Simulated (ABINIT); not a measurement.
# The band structure of LiH

LiH, cubic, space group Fm3̄m (No. 225), a = 4.074 Å. The bands below were calculated in ABINIT with the PBE functional (a plane-wave cutoff of 898 eV). Dots are the computed points. Zero is the top of the valence band.

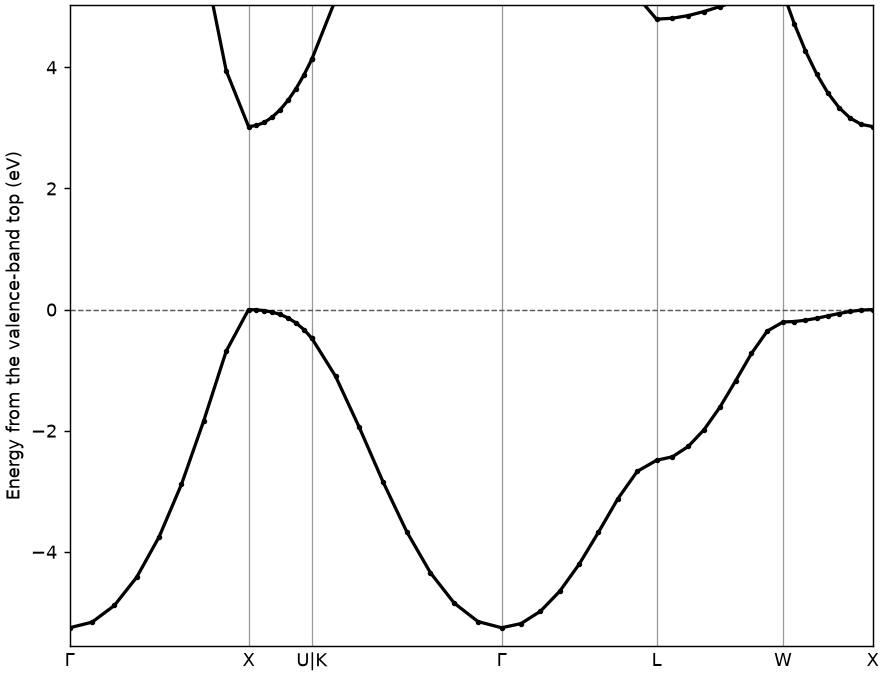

## Exercises

1. Where on the path is the highest filled state?
2. Where does the lowest empty state lie?
3. Is the gap on this path direct, and how large is it?

## Answers

1. At X.
2. At X.
3. Direct, 3.02 eV.

Gaps from PBE tend to fall short of measured ones, often by a third or more.

Wall times in the study that this comes from, which may hold more runs than are used here (ABINIT, PBE, LiH, 2 atoms, cutoff 33 Ha), all on 4 MPI ranks of Arm Neoverse V1, shared host:

| run | k-mesh | wall time |
| --- | --- | --- |
| SCF | 8×8×8 | 2.8 s |
| bands | – | 2.6 s |

Each time is that of one step. Some steps read the files of earlier runs, which need not all be listed here.
